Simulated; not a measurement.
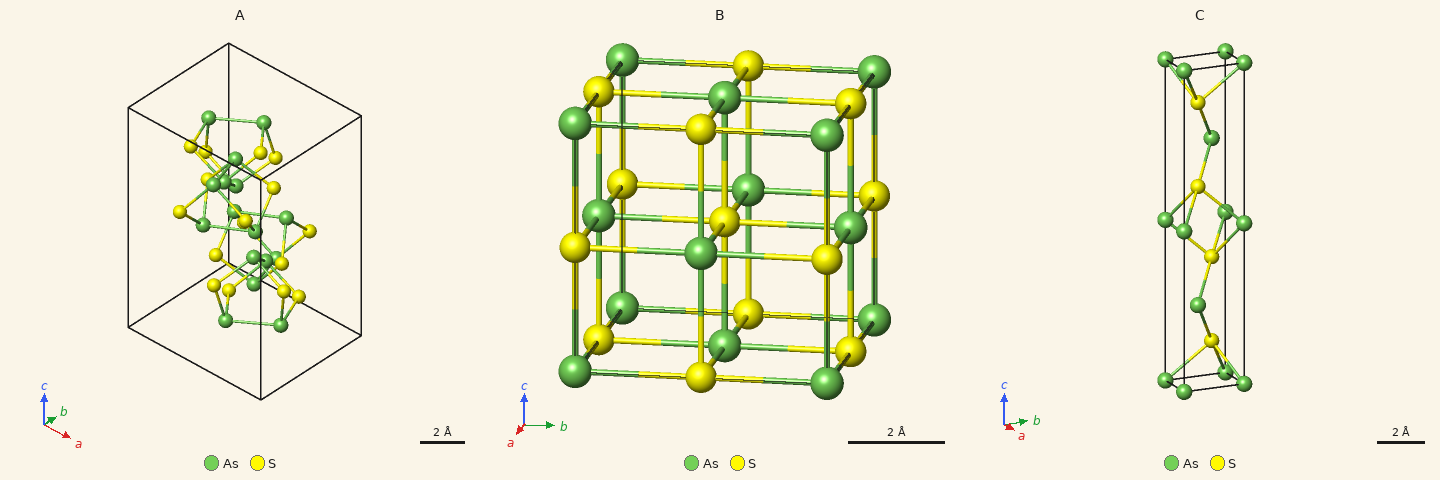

Three structures of AsS, each relaxed to rest (conventional cells in solid outline, small ones repeated, each panel with its own scale). Method: DFT PBE, scalar-relativistic, plane waves, PAW, without spin polarisation.

Give the type and space group of each panel.

Answer. A: 32 atoms a cell on a primitive monoclinic lattice, P2_1/c; B: rock salt (NaCl type), Fm-3m; C: 8 atoms a cell on a primitive hexagonal lattice, P6_3/mmc.

Rank them by energy, lowest first.

Answer. A, then B (+377 meV/atom) and C (+389 meV/atom), energies at zero smearing.

Collect the results in a table.

Answer.
| panel | structure | E − E(lowest) (meV/atom) | volume (Å³/atom) | gap (eV) |
| --- | --- | --- | --- | --- |
| A | P2_1/c | 0 | 31.4 | 2.01 |
| B | Fm-3m | 377 | 19.2 | metal |
| C | P6_3/mmc | 389 | 18.9 | metal |

Some of these may be structure types tried for this composition rather than known phases, and the most stable form need not be among them. Gaps are taken on the k-mesh or band path of each run.

Cost: 3 timed runs behind this (PBE cell relaxation; inputs of 2 to 32 atoms) took 10 s to 18 min of wall time each, on 1 to 4 threads of various Arm Neoverse and Intel Xeon processors. The hosts were shared, and the program was a development build.
